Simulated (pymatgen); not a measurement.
# Powder pattern of CaV₂O₅

CaV₂O₅ (space group Pmmn, No. 59), with a = 3.573 Å, b = 11.333 Å and c = 4.958 Å (computed by DFT). This is a computed pattern, not a measured one: kinematic X-ray intensities for Cu Kα radiation (1.5418 Å) from 10° to 55°, with the atoms at rest and neutral spherical atoms. Lines under 1 % of the strongest are left out.

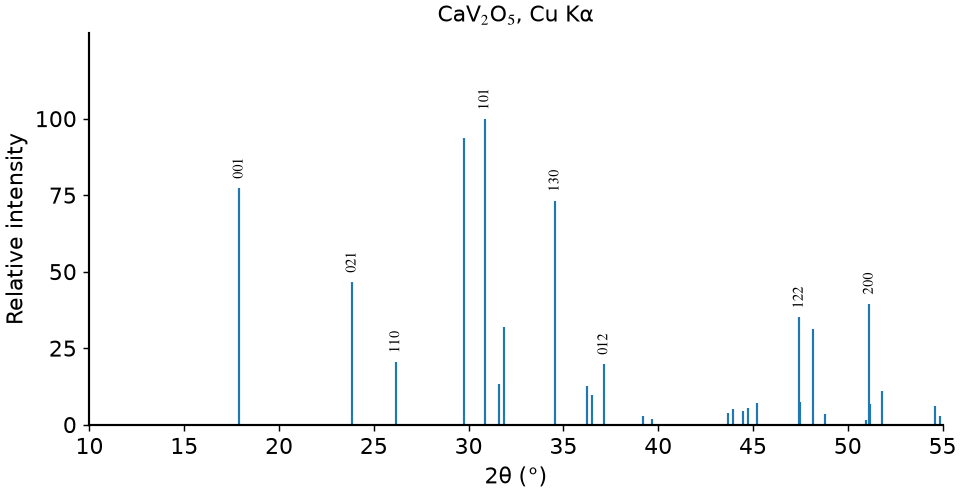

The highest line, (101), stands at 2θ = 30.85° (d = 2.899 Å). The next strongest, (031) at 29.73°, reaches 94 % of it. Towards low angles the pattern ends with (001) at 17.89°, from planes 4.958 Å apart.

The nine strongest lines:

| 2θ (°) | d (Å) | hkl | planes | relative intensity |
| --- | --- | --- | --- | --- |
| 17.89 | 4.958 | 001 | 2 | 77 |
| 23.85 | 3.731 | 021 | 4 | 47 |
| 29.73 | 3.005 | 031 | 4 | 94 |
| 30.85 | 2.899 | 101 | 4 | 100 |
| 31.87 | 2.808 | 111 | 8 | 32 |
| 34.55 | 2.596 | 130 | 4 | 73 |
| 47.44 | 1.917 | 122 | 8 | 35 |
| 48.18 | 1.889 | 060 | 2 | 31 |
| 51.13 | 1.786 | 200 | 2 | 40 |

Run time: 2.5 s on 1 thread of AMD EPYC 7R43 (Zen 3), shared host (pymatgen, X-ray powder pattern, CaV2O5).
